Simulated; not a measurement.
# Charge state −1 of Pb_Ga in GaN (F-43m), part 2 of 2

Wanted: the geometry of Pb_Ga at charge −1 in GaN (F-43m), and the states that it brings. We take a cell of 54 host atoms with 1 Ga taken out and 1 Pb put in.

Plane-wave PAW DFT, r2SCAN; relaxation and single points of a defect supercell at fixed charge in a uniform background.

So far: The structure; Relaxation, r2SCAN.

## (2) Relaxation, r2SCAN (continued)

Level of this step: plane-wave PAW DFT, r2SCAN; relaxation of all atoms of a defect supercell at fixed charge in a uniform background; PAW set soft_1.

Relaxation path:

```tsv
step	energy less that of the first step (eV)	largest force component (eV/Å)
1	0.0000	4.1958
2	-3.5376	1.6069
3	-4.4387	0.4629
4	-4.5173	0.1823
5	-4.5316	0.0252
6	-4.5318	0.0098
```

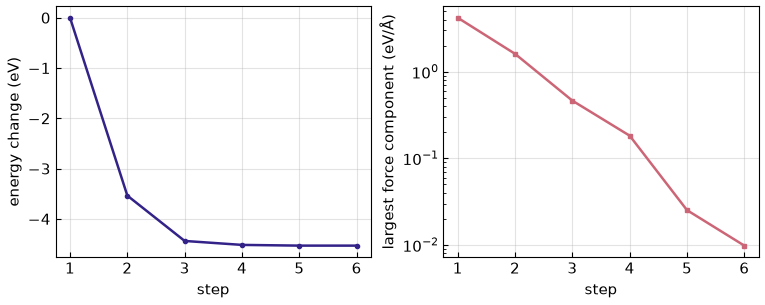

Energy and largest force along the relaxation.

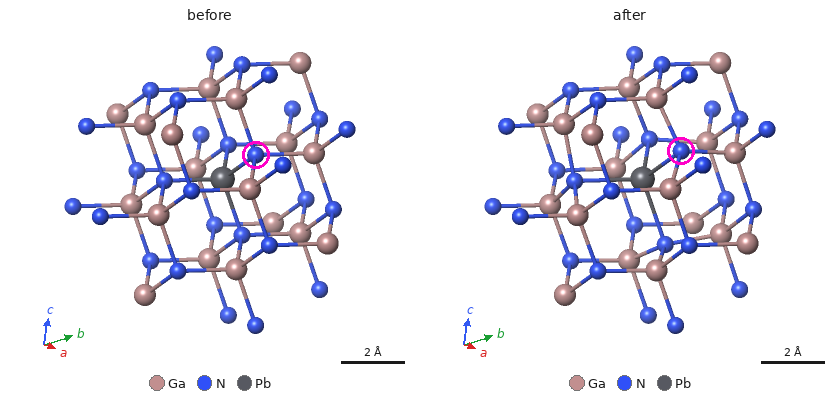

Before and after: the atoms that start within 5 Å of the centre. N36, which moves most, is ringed if it is among them.

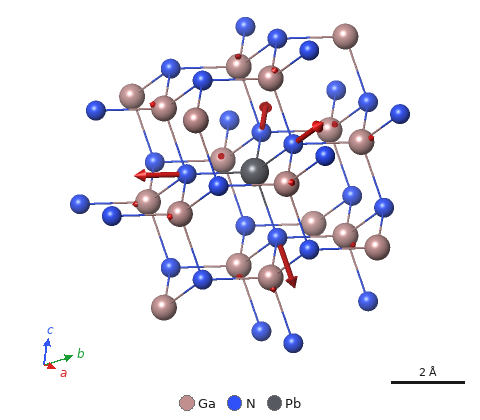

Displacements in the relaxation from the typed sites near the centre, exaggerated, the mean shift taken out; the longest in the cell stands for 0.33 Å.

The atoms that moved most (Å, from the sites as typed, ahead of the random displacement, the mean shift of all atoms taken out):

```tsv
atom	dx	dy	dz	length
N36	0.188	0.188	0.188	0.326
N30	-0.187	0.187	-0.188	0.325
N18	0.186	-0.187	-0.187	0.323
N34	-0.186	-0.187	0.186	0.323
Ga31	0.026	0.026	0.010	0.038
Ga23	0.026	0.010	0.026	0.038
Ga53	0.010	0.026	0.026	0.038
Ga29	-0.026	0.010	-0.026	0.037
```

The largest force component ends at 0.0098 eV/Å, within the tolerance of 0.02 eV/Å. The energy fell by 4.53 eV, counted from the randomly displaced start.

Neighbours of Pb35 at the end:

```tsv
atom	distance (Å)
N34	2.272
N18	2.272
N30	2.272
N36	2.272
Ga31	3.216
Ga53	3.216
Ga25	3.216
Ga47	3.216
Ga13	3.217
Ga23	3.217
Ga51	3.217
Ga5	3.217
Ga21	3.217
Ga29	3.217
Ga17	3.218
Ga33	3.218
```

## (3) Single point on the relaxed structure

This run also reports how far each state near the gap is spread.

The input, qm1.point/input.yaml:

```yaml
crystal:
  checkpoint: "../qm1.relax.run"
  host: checkpoint
total_charge: -1
basis:
  ecutwfc: 500
  xc_grid: 2
hamiltonian:
  xc: r2scan
  pseudopotentials: { kind: paw, paw: { folder: soft_1 } }
kpoints:
  mp_grid: { grid: [2, 2, 2], shift: [0.5, 0.5, 0.5] }
scf:
  occupations: { method: fixed }
  max_iter: 100
output:
  forces: true
  eigenvalues: true
  charged_corrections:
    epsilon: 6.0
    static_epsilon: 10.56
    defect_position: [0.333333, 0.666667, 0.666667]
  eigenstates: { localisation: true }
  populations: true
  band_densities: [{ bands: [v1, v1] }, { bands: [c1, c1] }]
  write_density: true
  write_potential: true
  volumetric_format: npy
  elf: true
checkpoint:
  read: "../qm1.relax.run"
  write: "../qm1.point.run"
  compress: false
  write_wavefunctions: false
  write_every: 100000
```

Started as:

```bash
> dft run input.yaml --threads 4 --pin off --max-ram 15073MiB --backend cpu --events-out ev --progress --plain --runs-dir out
```

Numbers of over 12 decimals in the logs are rounded to 6 here.

The log of the run:

```text
[...]
crystal.checkpoint: the structure is that of <dir>, a `relax` run, at its step 6: its result, under r2scan at a charge of -1 e; 54 atoms read, 0 with a starting moment; crystal.structure_sha256 for this input is
[...]
Crystal: 54 atoms, lattice volume = 614.353 Å³
Basis set: ecut = 500 eV, 15593 PW (Γ), exchange–correlation on 144×144×144 points (8 copies of the dense FFT grid, shifted against one another)
Bands: 298, of which v1, the nominal top of the filled ones, is band 244 counted from 1 (243 counted from 0)
Symmetry: 1 space group operations
[...]
k-points: 4 of 8 (time reversal used)
[...]
Stability of the state it starts from, as read at its close in the unpolarized treatment: not read negative (Ritz values of 1 − χ₀K, real part plus size of imaginary part, from 1.1 to 2.1, by its mixing steps under no symmetry)
[...]
SCF iter   1: F=—  HF=-120877.286519 eV  |F-HF|=—  |Δ(HF+E_count)|=         —  Δρ=1.39e-6  dr2=1.02e-8  dr2_τ=2.27e-9  ethr=6.60e-12  ⟨swp⟩=3.0  Hψ=2939  notcnv=0
[...]
SCF iter   2: F=-120877.286519 eV  HF=-120877.286519 eV  |F-HF|=2.44e-9  |Δ(HF+E_count)|=   4.28e-9  Δρ=8.98e-7  dr2=4.59e-9  dr2_τ=1.19e-10  ethr=2.09e-12  ⟨swp⟩=6.8  Hψ=6010  notcnv=0
SCF 1 converged in 2 iterations: F = -120877.286519 eV  dr2 = 4.59e-9
[...]
SCF converged after 2 iterations
Free energy (F): -120877.286519 eV
[...]
Internal energy: -120877.286519 eV  (E = F + TS)
E sigma→0 (E₀):  -120877.286519 eV
Fermi energy:    12.500222 eV
[...]
--- Forces (eV/Å), atoms counted from 1 ---
  atom   1  Ga    -0.00016982    -0.00032516    -0.00079889
  atom   2  N     -0.00010542     0.00027064    -0.00024721
  [... 10 atoms left out ...]
  atom  13  Ga     0.00174297     0.00013120     0.00016760
  [... 4 atoms left out ...]
  atom  18  N     -0.00891132    -0.00152416    -0.00437556
  [... 6 atoms left out ...]
  atom  25  Ga     0.00039491     0.00215122    -0.00009277
  [... 4 atoms left out ...]
  atom  30  N     -0.00093955    -0.00976443    -0.00054996
  atom  31  Ga     0.00052049     0.00120946    -0.00031338
  [... 2 atoms left out ...]
  atom  34  N     -0.00411593    -0.00275312    -0.00897296
  atom  35  Pb     0.00066417     0.00062355     0.00093644
  atom  36  N      0.00529753     0.00664274     0.00532978
  [... 10 atoms left out ...]
  atom  47  Ga    -0.00022005     0.00219722     0.00075941
  [... 5 atoms left out ...]
  atom  53  Ga     0.00026599     0.00088914     0.00118936
  [... 1 atom left out ...]
  max |Σ_I F_I| component: 5.31e-3 eV/Å
--- Charged-cell corrections in eV (Makov–Payne, q = -1.000 e, ε = 6.000 of the electrons, 10.560 with the ions) ---
[...]
E_corr1          = +0.407697  (monopole, q²α_M/2εL)
  F Makov-Payne    = n/a  (the rows are of the electrons' constant alone; dft place-levels tells what screens the charge)
[...]
--- Band table (eV) ---
[...]
[... further k-points left out ...]
--- Löwdin populations: 54 sites ---
  site symbol       q [e]
     0     Ga     12.1782
     1      N      5.8148
  [... 10 atoms left out ...]
    12     Ga     12.1930
  [... 4 atoms left out ...]
    17      N      5.8632
  [... 6 atoms left out ...]
    24     Ga     12.1931
  [... 4 atoms left out ...]
    29      N      5.8633
    30     Ga     12.1926
  [... 2 atoms left out ...]
    33      N      5.8632
    34     Pb     13.0582
    35      N      5.8634
  [... 10 atoms left out ...]
    46     Ga     12.1931
  [... 5 atoms left out ...]
    52     Ga     12.1926
  [... 1 atom left out ...]
  spilling = 0.001852 (of n_electrons = 488.000000)
--- Band densities, each state counted as filled ---
  window                                       electrons  max residual (eV)  cut levels
  bands: [v1, v1]                               2.000000             3.5e-9           0
  bands: [c1, c1]                               2.000000             1.6e-5           0
```

The job ended after 59 s (4 threads of Arm Neoverse V1, shared host; peak memory 4.3 GiB; 3.8 min of CPU time).

From eigenstates.tsv, first k-point; energies on the run's zero. The participation number counts the atoms that a state is spread over, of 54; bands count from 0.

```tsv
spin	band	energy (eV)	occupation	participation	largest share on	share
both	238	9.159	2.00	11.6	N36	0.23
both	239	9.330	2.00	28.9	N34	0.07
both	240	9.331	2.00	28.8	N30	0.08
both	241	9.827	2.00	18.4	N34	0.12
both	242	9.827	2.00	18.3	N30	0.14
both	243	12.062	2.00	13.2	Pb35	0.14
both	244	12.957	0.00	35.0	Pb35	0.08
both	245	14.109	0.00	43.7	Pb35	0.06
both	246	14.264	0.00	43.2	Pb35	0.07
both	247	14.265	0.00	43.2	Pb35	0.07
both	248	14.451	0.00	47.9	N10	0.03
```

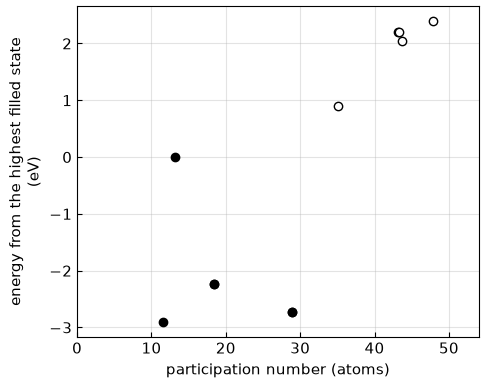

States next to the filling edge at the first k-point: energy against spread. Filled marks are occupied, open marks empty.

Under r2SCAN at the first k-point of a 2×2×2 shifted mesh, the highest filled state is spread over 13 of 54 atoms, and the lowest empty one, 0.89 eV above it, is spread over 35 of 54 atoms.

Valence electrons by atom (Löwdin), nearest atoms first, with the excess over far atoms of the same element, which can also hold differences between inequivalent host sites (the log counts sites from 0):

```tsv
atom	distance from the centre (Å)	electrons	excess
Pb35	0.00	13.058	-
N36	2.27	5.863	0.045
N30	2.27	5.863	0.045
N18	2.27	5.863	0.045
N34	2.27	5.863	0.045
Ga31	3.21	12.193	0.016
Ga53	3.21	12.193	0.016
Ga25	3.21	12.193	0.017
```

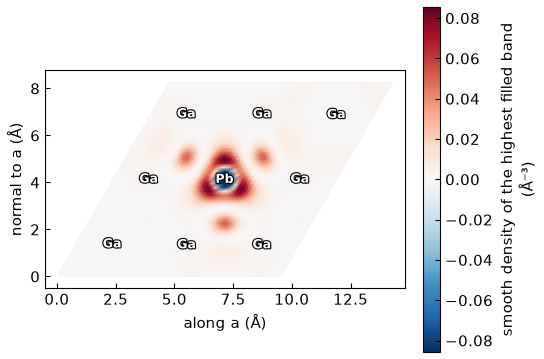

Smooth density of the highest filled band in the ac plane at fractional y = 0.667, through the centre, with atoms of Ga and Pb within 0.45 Å of it.

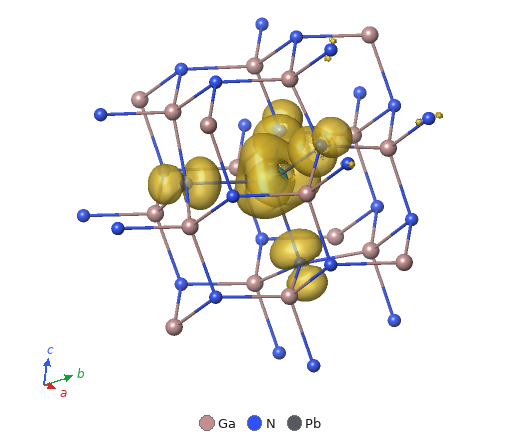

Surfaces of smooth density of the highest filled band = ±0.044 Å⁻³, which hold about 50 % of the integral of its size. The two colours are the two signs. Atoms within 5.5 Å of the centre are drawn.

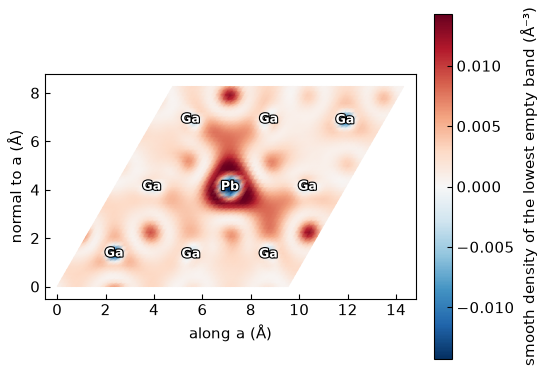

Smooth density of the lowest empty band in the ac plane at fractional y = 0.667, through the centre, with atoms of Ga and Pb within 0.45 Å of it.

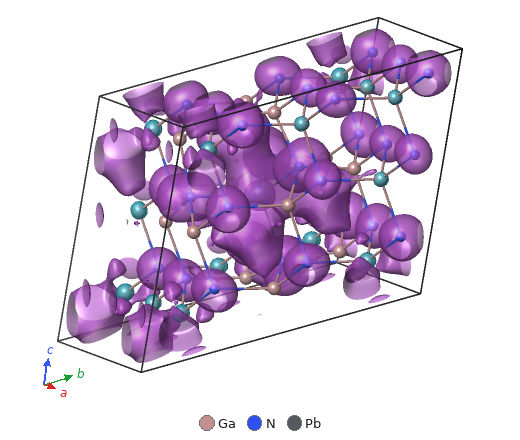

Surfaces of smooth density of the lowest empty band = ±0.0052 Å⁻³, which hold about 50 % of the integral of its size. The two colours are the two signs.

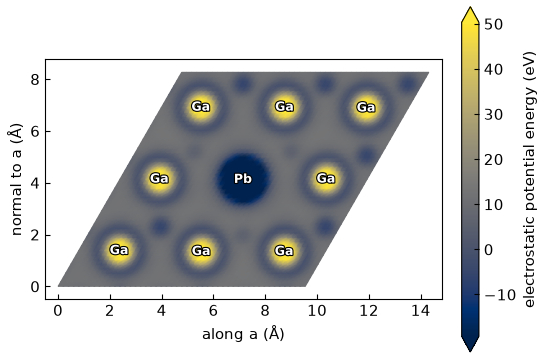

Electrostatic potential energy in the ac plane at fractional y = 0.667, through the centre, with atoms of Ga and Pb within 0.45 Å of it. With pseudopotentials it is smooth inside the atoms' cores, unlike the true potential.

From the caveats of place-levels on the r2SCAN run of this state at a 2×2×2 shifted mesh, each cut to its opening words:

- charge −1: a band-filling correction moves a carrier to the host's band edge, which changes its energy by -0.784 eV
- charge −1: its alignment with the host at atomic sites is doubtful: the mean over the far sites moves by +0.3053 eV from their farther parts to their nearer, more than [...]

## (4) What came out

```yaml
charge: −1
total_moment: none, the run has no spin polarisation
energy_gained_in_the_first_finished_relaxation_of_this_state_as_set_up: 4.53 eV, from the randomly displaced start
largest_displacement_from_the_ideal_sites: 0.33 Å
neighbours_of_pb35: N 2.27, N 2.27, N 2.27, N 2.27, Ga 3.22, Ga 3.22, Ga 3.22, Ga 3.22, Ga 3.22, Ga 3.22, Ga 3.22, Ga 3.22, Ga 3.22, Ga 3.22 Å
move_of_pb35_off_its_site: 0.00 Å
highest_filled_state_at_the_first_k_point: spread over 13 of 54 atoms
lowest_empty_state_at_the_first_k_point: 0.89 eV above it, spread over 35 of 54 atoms
```

What this shows: At charge −1 the cell relaxes by 4.53 eV from its start (a figure that depends in part on that start) in its first finished relaxation; after the last one (r2SCAN) atoms stand up to 0.33 Å from the ideal sites; at the first k-point the highest filled state is spread over 13 of 54 atoms and the lowest empty one lies 0.89 eV above it. place-levels (r2SCAN) holds charge −1 at 0 μB (lowest) and 2 μB (0.83 eV over the lowest), and puts (0/−1) at 2.17 eV (with band filling) (no change of the lowest state) above the valence top, with a gap of 2.17 eV. The energy fell by 4.532 eV from the randomly displaced start; against the sites as typed, N36 ends farthest off, by 0.33 Å, once the mean shift is taken out. Against a neutral run at the same places, place-levels reads the difference in charge as narrow (1.09 Å where it is widest against the cell, wide from 1.35 Å); the carrier so read can be that of either run. Under r2SCAN at a 2×2×2 shifted mesh, the place-levels run that reads this state adds a band-filling term of -0.78 eV, which it does where it finds carriers beyond a band edge of the host. Keep in mind: r2SCAN makes the gap too small and tends to spread out bound carriers; spin–orbit coupling, which can matter with heavy atoms, is left out.

[Logs are printed without paths, hosts, clocks, repeated set-up lines and the standing remarks that a program may print on its own settings, such as how far it seeks lower states.]

[Hosts, paths, dates, database ids (printed as entryN), source tags and the programs' standing remarks are cut or masked in the printed files.]

[A defect's name tells the site on which it was built; relaxed atoms can leave that site.]

[For some hosts the program warned that the k-mesh of the response run may be too coarse for force constants and the static dielectric constant; such warnings are not shown here.]
